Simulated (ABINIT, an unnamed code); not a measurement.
## Selenium (P3_121, 3 atoms a cell): bands and cutoff in G0W0 with ABINIT

Wanted: a converged G0W0 gap of Selenium (P3_121, 3 atoms a cell), or an estimate of the limit.

Calculated with ABINIT 10.8.3; PBE and many-body steps on it, plane waves.

**1. The starting structure**

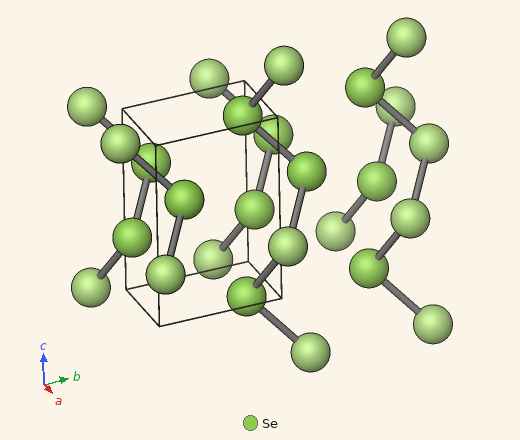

Start, viewed slightly off an axis; selenium green. 1×2×1 cells are drawn. Some periodic images of atoms are drawn too.

The cell and positions come from the Crystallography Open Database and are kept as given unless a step says otherwise.

**2. Empty states on the mesh, 3×3×4 mesh, 308 bands**

This step: ABINIT 10.8.3; DFT, PBE, plane waves, norm-conserving pseudopotentials.

The sums over transitions need many empty states on a uniform mesh; this step solves for them.

run.abi

```
acell 3*1.0 Angstrom
rprim 
  4.366199999998 0.000000000000 0.000000000000
  -2.183099999999 3.781240118002 0.000000000000
  0.000000000000 0.000000000000 4.953600000000
ntypat 1
znucl 34
natom 3
typat 1 1 1
xred 
  0.225400000000 0.000000000000 0.333333333333
  0.000000000000 0.225400000000 0.666666666667
  0.774600000000 0.774600000000 -0.000000000000
pp_dirpath "pseudos"
pseudos "Se.upf"
ecut 48
ngkpt 3 3 4
nshiftk 1
shiftk 0 0 0
kptopt 1
chksymbreak 0
iscf -2
irdden 1
istwfk *1
nband 308
nbdbuf 28
tolwfr 1e-09
nstep 60
prtvol 0
indata_prefix "in"
outdata_prefix "out"
tmpdata_prefix "tmp"
```

The run is started by

```sh
$ OMP_NUM_THREADS=1 mpirun -n 8 abinit run.abi > log
```

Numbers of over 12 decimals in the logs are rounded to 6 here.

Log:

```text
.Version 10.8.3 of ABINIT. v10.8.2 released Aug 2026.

 Symmetries : space group P3_1 2 1 (#152); Bravais hP (primitive hexag.)
[... echo of the input left out ...]
== DATASET  1 ==================================================================
-   mpi_nproc: 8, omp_nthreads: 1 (-1 if OMP is not activated)
-    --> not optimal distribution: autoparal keyword recommended in input file <--

--- !DatasetInfo
iteration_state: {dtset: 1, }
dimensions: {natom: 3, nkpt: 10, mband: 308, nsppol: 1, nspinor: 1, nspden: 1, mpw: 8799, }
cutoff_energies: {ecut:  48.0, pawecutdg:  -1.0, }
[...]
4.49964    4.49965    4.49975    4.52323    4.52818    4.52818    4.53087    4.55723
   4.56614    4.56615    4.56621    4.59139    4.59141    4.60599    4.60621    4.61115
   4.62251    4.62328    4.66301    4.66593
 prteigrs : prtvol=0 or 1, do not print more k-points.

== END DATASET(S) ==============================================================
================================================================================

 -outvars: echo values of variables after computation  --------
            nband         308
             nkpt          10
          spgroup         152
 [... the other variables as echoed above ...]

 Calculation completed.
```

Wall time 3.4 min (8 MPI ranks of Arm Neoverse V2, shared host); peak memory 1.1 GiB.

Numbers from this step:

* gap: 1.261 eV
* k of the valence top: 0.3333, 0.3333, 0.5
* k of the conduction bottom: 0.3333, 0.3333, 0.5
* least direct gap: 1.261 eV
* k points computed: 10
* lowest point of the top converged band, above the valence top: 111.0829 eV

On this mesh the gap is 1.261 eV.

The density comes from a self-consistent run that is not shown.

**3. Screening, 3×3×4 mesh, 66 bands, screening to 76.2 eV**

The RPA dielectric matrix is built and inverted for each q.

This step: RPA screening on PBE, plane waves, norm-conserving pseudopotentials.

Changes to run.abi since step 2:

```diff
@@ -21,10 +21,11 @@
 chksymbreak 0
-iscf -2
-irdden 1
 istwfk *1
-nband 308
-nbdbuf 28
-tolwfr 1e-09
-nstep 60
-prtvol 0
+occopt 1
+irdwfk 1
+optdriver 3
+nband 66
+ecuteps 2.8
+inclvkb 2
+awtr 1
+symchi 1
 indata_prefix "in"
```

Log:

```text
.Version 10.8.3 of ABINIT. v10.8.2 released Aug 2026.

 Symmetries : space group P3_1 2 1 (#152); Bravais hP (primitive hexag.)
[... echo of the input left out ...]
== DATASET  1 ==================================================================
-   mpi_nproc: 8, omp_nthreads: 1 (-1 if OMP is not activated)

--- !DatasetInfo
iteration_state: {dtset: 1, }
dimensions: {natom: 3, nkpt: 10, mband: 66, nsppol: 1, nspinor: 1, nspden: 1, mpw: 8799, }
cutoff_energies: {ecut:  48.0, pawecutdg:  -1.0, }
electrons: {nelect:   7.20000000E+01, charge:   0.00000000E+00, occopt:   1.00000000E+00, tsmear:   1.00000000E-02, }

 SCREENING: Calculation of the susceptibility and dielectric matrices

 Based on a program developped by R.W. Godby, V. Olevano, G. Onida, and L. Reining.
 Incorporated in ABINIT by V. Olevano, G.-M. Rignanese, and M. Torrent.
.Using double precision arithmetic ; gwpc =  8

[... cell and pseudopotentials left out ...]
--------------------------------------------------------------------------------

 ==== K-mesh for the wavefunctions ====
 Number of points in the irreducible wedge :    10
[... list of points left out ...]
 Together with  6 symmetry operations and time-reversal symmetry
 yields    36 points in the full Brillouin Zone.

 ==== Q-mesh for the screening function ====
 Number of points in the irreducible wedge :    10
[... list of points left out ...]
 Together with  6 symmetry operations and time-reversal symmetry
 yields    36 points in the full Brillouin Zone.

 setmesh: FFT mesh size selected  =    32x   32x   45
          total number of points  =        46080

 vcoul_init : cutoff-mode = AUXILIARY_FUNCTION
 q-points for optical limit:   1
     1)      0.000010    0.000020    0.000030

- screening: taking advantage of time-reversal symmetry
- Maximum band index for partially occupied states nbvw = 36
- Remaining bands to be divided among processors   nbcw = 30
- Number of bands treated by each node ~3

 Number of electrons calculated from density =   72.0000; Expected =   72.0000
 average of density, n =  0.130460
 r_s =    1.2231
 omega_plasma =   34.8413 [eV]

 calculating chi0 at frequencies [eV] :
  1    0.000000E+00    0.000000E+00
  2    0.000000E+00    3.484128E+01

--------------------------------------------------------------------------------
  q-point number  1        q = ( 0.000000, 0.000000, 0.000000) [r.l.u.]
--------------------------------------------------------------------------------
[... chi0 elements left out ...]
 For q-point:  0.000010 0.000020 0.000030
  dielectric constant =  12.4029
  dielectric constant without local fields =  14.2748

  Average fulfillment of the sum rule on Im[epsilon] for q-point    1 :     16.77  [%]
[... wings left out ...]
  q-point number  2        q = ( 0.333333, 0.000000, 0.000000) [r.l.u.]
--------------------------------------------------------------------------------
[... chi0 elements left out ...]
  Average fulfillment of the sum rule on Im[epsilon] for q-point    2 :     21.32  [%]

 [... 8 further q-points ...]
```

Run time: 26 s. Hardware: 8 MPI ranks; peak memory 3.4 GiB; 3.4 min of CPU time.

This step gave:

* ε∞ with local fields, on this mesh, along the program's q direction: 12.40
* the same without local fields: 14.27
* plasma frequency: 34.84 eV
* plane waves in the screening matrix: 121

Local fields lower ε∞ by 13 %. On a Γ-centred mesh this coarse the value itself is usually too large, while a short band sum pulls it down.

**4. 66 bands, 76.2 eV**

The self-energy is evaluated for the states that the input lists, and the levels follow from it, in one-shot runs by the linearised quasiparticle equation.

This step: G0W0 on PBE, plane waves, norm-conserving pseudopotentials.

Changes to run.abi since step 3:

```diff
@@ -24,8 +24,17 @@
 irdwfk 1
-optdriver 3
+optdriver 4
 nband 66
+gwcalctyp 0
+ecutsigx 48
+symsigma 1
+nkptgw 2
+kptgw 
+  0.3333333333 0.3333333333 0.5000000000
+  0.0000000000 0.0000000000 0.0000000000
+bdgw 
+  35 39
+  34 38
 ecuteps 2.8
-inclvkb 2
-awtr 1
-symchi 1
+irdscr 1
+ppmodel 1
 indata_prefix "in"
```

Log:

```text
.Version 10.8.3 of ABINIT. v10.8.2 released Aug 2026.

 Symmetries : space group P3_1 2 1 (#152); Bravais hP (primitive hexag.)
[... echo of the input left out ...]
== DATASET  1 ==================================================================
-   mpi_nproc: 8, omp_nthreads: 1 (-1 if OMP is not activated)

--- !DatasetInfo
iteration_state: {dtset: 1, }
dimensions: {natom: 3, nkpt: 10, mband: 66, nsppol: 1, nspinor: 1, nspden: 1, mpw: 8799, }
cutoff_energies: {ecut:  48.0, pawecutdg:  -1.0, }
electrons: {nelect:   7.20000000E+01, charge:   0.00000000E+00, occopt:   1.00000000E+00, tsmear:   1.00000000E-02, }

 SIGMA: Calculation of the GW corrections

 Based on a program developped by R.W. Godby, V. Olevano, G. Onida, and L. Reining.
 Incorporated in ABINIT by V. Olevano, G.-M. Rignanese, and M. Torrent.
.Using double precision arithmetic ; gwpc =  8

[... cell and pseudopotentials left out ...]
--------------------------------------------------------------------------------

 ==== K-mesh for the wavefunctions ====
 Number of points in the irreducible wedge :    10
[... list of points left out ...]
 Together with  6 symmetry operations and time-reversal symmetry
 yields    36 points in the full Brillouin Zone.

 ==== Q-mesh for screening function ====
 Number of points in the irreducible wedge :    10
[... list of points left out ...]
 Together with  6 symmetry operations and time-reversal symmetry
 yields    36 points in the full Brillouin Zone.

 vcoul_init : cutoff-mode = AUXILIARY_FUNCTION
 q-points for optical limit:   1
     1)      0.000010    0.000020    0.000030
 setmesh: FFT mesh size selected  =    45x   45x   60
          total number of points  =       121500

 Number of electrons calculated from density =   72.0000; Expected =   72.0000
 average of density, n =  0.130460
 r_s =    1.2231
 omega_plasma =   34.8413 [eV]

 === KS Band Gaps ===
  >>>> For spin  1
   Minimum direct gap =   1.2613 [eV], located at k-point      :   0.3333  0.3333  0.5000
   Fundamental gap    =   1.2613 [eV], Top of valence bands at :   0.3333  0.3333  0.5000
                                       Bottom of conduction at :   0.3333  0.3333  0.5000
 SIGMA fundamental parameters:
 PLASMON POLE MODEL  1
 number of plane-waves for SigmaX                 8795
 number of plane-waves for SigmaC and W            121
 number of plane-waves for wavefunctions          8795
 number of bands                                    66
 number of independent spin polarizations            1
 number of spinorial components                      1
 number of k-points in IBZ                          10
 number of q-points in IBZ                          10
 number of symmetry operations                       6
 number of k-points in BZ                           36
 number of q-points in BZ                           36
 number of frequencies for dSigma/dE                 9
 frequency step for dSigma/dE [eV]                0.25
 number of omega for Sigma on real axis              0
 max omega for Sigma on real axis  [eV]           0.00
 zcut for avoiding poles [eV]                     0.10

 EPSILON^-1 parameters (SCR file):
 dimension of the eps^-1 matrix on file            121
 dimension of the eps^-1 matrix used               121
 number of plane-waves for wavefunctions          8795
 number of bands                                    66
 number of q-points in IBZ                          10
 number of frequencies                               2
 number of real frequencies                          1
 number of imag frequencies                          1

 matrix elements of self-energy operator (all in [eV])

 Perturbative Calculation

--- !SelfEnergy_ee
iteration_state: {dtset: 1, }
kpoint     : [   0.333,    0.333,    0.500, ]
spin       : 1
KS_gap     :    1.261
QP_gap     :    1.921
Delta_QP_KS:    0.659
data: !SigmaeeData |
     Band     E0 <VxcDFT>   SigX SigC(E0)      Z dSigC/dE  Sig(E)    E-E0       E
       35   4.066 -14.645 -16.399   2.259   0.789  -0.268 -14.247   0.398   4.464
       36   4.066 -14.645 -16.399   2.259   0.789  -0.268 -14.247   0.398   4.464
       37   5.327 -14.118 -10.310  -2.479   0.796  -0.256 -13.060   1.058   6.385
       38   7.003 -14.216  -9.793  -2.867   0.790  -0.266 -12.987   1.229   8.232
       39   7.003 -14.216  -9.793  -2.867   0.790  -0.266 -12.987   1.229   8.232

--- !SelfEnergy_ee
iteration_state: {dtset: 1, }
kpoint     : [   0.000,    0.000,    0.000, ]
spin       : 1
KS_gap     :    2.305
QP_gap     :    3.169
Delta_QP_KS:    0.865
data: !SigmaeeData |
     Band     E0 <VxcDFT>   SigX SigC(E0)      Z dSigC/dE  Sig(E)    E-E0       E
       34   2.240 -13.218 -16.259   3.188   0.770  -0.299 -13.105   0.113   2.353
       35   2.240 -13.218 -16.259   3.188   0.770  -0.299 -13.105   0.113   2.353
       36   3.873 -14.174 -16.657   2.849   0.782  -0.278 -13.887   0.287   4.160
       37   6.177 -14.128  -9.811  -2.860   0.790  -0.265 -12.977   1.151   7.329
       38   6.177 -14.128  -9.811  -2.860   0.790  -0.265 -12.977   1.151   7.329

== END DATASET(S) ==============================================================
================================================================================

 -outvars: echo values of variables after computation  --------
           etotal      0.0000000000E+00
            nband          66
             nkpt          10
          spgroup         152
 [... the other variables as echoed above ...]

 Calculation completed.
```

It took 3.9 s on 8 MPI ranks; peak memory 1.8 GiB; 31 s of CPU time.

This step gave:

| Item | Value |
| --- | --- |
| G0W0 gap on the points computed | 1.921 eV |
| starting gap on the mesh | 1.261 eV |
| k of the valence top | 0.3333, 0.3333, 0.5 |
| k of the conduction bottom | 0.3333, 0.3333, 0.5 |
| Z at the valence top | 0.789 |
| Z at the conduction bottom | 0.796 |
| least direct G0W0 gap on the computed points | 1.921 eV |

The gap on the mesh goes from 1.26 eV to 1.92 eV, a correction of +0.66 eV.

**5. Screening, 3×3×4 mesh, 135 bands, screening to 141.5 eV**

This step: RPA screening on PBE, plane waves, norm-conserving pseudopotentials.

Changes to run.abi since step 4:

```diff
@@ -24,17 +24,8 @@
 irdwfk 1
-optdriver 4
-nband 66
-gwcalctyp 0
-ecutsigx 48
-symsigma 1
-nkptgw 2
-kptgw 
-  0.3333333333 0.3333333333 0.5000000000
-  0.0000000000 0.0000000000 0.0000000000
-bdgw 
-  35 39
-  34 38
-ecuteps 2.8
-irdscr 1
-ppmodel 1
+optdriver 3
+nband 135
+ecuteps 5.2
+inclvkb 2
+awtr 1
+symchi 1
 indata_prefix "in"
```

Log:

```text
.Version 10.8.3 of ABINIT. v10.8.2 released Aug 2026.

 Symmetries : space group P3_1 2 1 (#152); Bravais hP (primitive hexag.)
[... echo of the input left out ...]
== DATASET  1 ==================================================================
-   mpi_nproc: 8, omp_nthreads: 1 (-1 if OMP is not activated)

--- !DatasetInfo
iteration_state: {dtset: 1, }
dimensions: {natom: 3, nkpt: 10, mband: 135, nsppol: 1, nspinor: 1, nspden: 1, mpw: 8799, }
cutoff_energies: {ecut:  48.0, pawecutdg:  -1.0, }
electrons: {nelect:   7.20000000E+01, charge:   0.00000000E+00, occopt:   1.00000000E+00, tsmear:   1.00000000E-02, }

 SCREENING: Calculation of the susceptibility and dielectric matrices

 Based on a program developped by R.W. Godby, V. Olevano, G. Onida, and L. Reining.
 Incorporated in ABINIT by V. Olevano, G.-M. Rignanese, and M. Torrent.
.Using double precision arithmetic ; gwpc =  8

[... cell and pseudopotentials left out ...]
--------------------------------------------------------------------------------

 ==== K-mesh for the wavefunctions ====
 Number of points in the irreducible wedge :    10
[... list of points left out ...]
 Together with  6 symmetry operations and time-reversal symmetry
 yields    36 points in the full Brillouin Zone.

 ==== Q-mesh for the screening function ====
 Number of points in the irreducible wedge :    10
[... list of points left out ...]
 Together with  6 symmetry operations and time-reversal symmetry
 yields    36 points in the full Brillouin Zone.

 setmesh: FFT mesh size selected  =    32x   32x   45
          total number of points  =        46080

 vcoul_init : cutoff-mode = AUXILIARY_FUNCTION
 q-points for optical limit:   1
     1)      0.000010    0.000020    0.000030

- screening: taking advantage of time-reversal symmetry
- Maximum band index for partially occupied states nbvw = 36
- Remaining bands to be divided among processors   nbcw = 99
- Number of bands treated by each node ~12

 Number of electrons calculated from density =   72.0000; Expected =   72.0000
 average of density, n =  0.130460
 r_s =    1.2231
 omega_plasma =   34.8413 [eV]

 calculating chi0 at frequencies [eV] :
  1    0.000000E+00    0.000000E+00
  2    0.000000E+00    3.484128E+01

--------------------------------------------------------------------------------
  q-point number  1        q = ( 0.000000, 0.000000, 0.000000) [r.l.u.]
--------------------------------------------------------------------------------
[... chi0 elements left out ...]
 For q-point:  0.000010 0.000020 0.000030
  dielectric constant =  12.3850
  dielectric constant without local fields =  14.2942

  Average fulfillment of the sum rule on Im[epsilon] for q-point    1 :     29.67  [%]
[... wings left out ...]
  q-point number  2        q = ( 0.333333, 0.000000, 0.000000) [r.l.u.]
--------------------------------------------------------------------------------
[... chi0 elements left out ...]
  Average fulfillment of the sum rule on Im[epsilon] for q-point    2 :     32.24  [%]

 [... 8 further q-points ...]
```

Run time: 91 s. Hardware: 8 MPI ranks; peak memory 4 GiB.

This step gave:

```yaml
eps_infinity_with_local_fields_on_this_mesh_along_the_program_s_q_direction: 12.38
the_same_without_local_fields: 14.29
plasma_frequency: 34.84 eV
plane_waves_in_the_screening_matrix: 315
```

(Part 1 of 2 ends here.)

[Paths, hosts, dates, memory and timing lines, banners, echoed tables and standing remarks are left out of the program output.]

[Logs are printed without paths, hosts, clocks, repeated set-up lines and the standing remarks that a program may print on its own settings, such as how far it seeks lower states.]

[Runs of the session that timed out or met a known fault of the program may be left out.]

[Hosts, paths, dates, database ids (printed as entryN), source tags and the programs' standing remarks are cut or masked in the printed files.]

[G0W0 gaps are taken among the corrected bands and points alone; a level outside them can change the order at an edge.]

[Where the unnamed code stands beside ABINIT at settings called matched, ABINIT's density can come from a denser mesh and the files from another edition; pairs whose starting gaps differed by over 0.03 eV were left out, so agreement reads better than it is.]
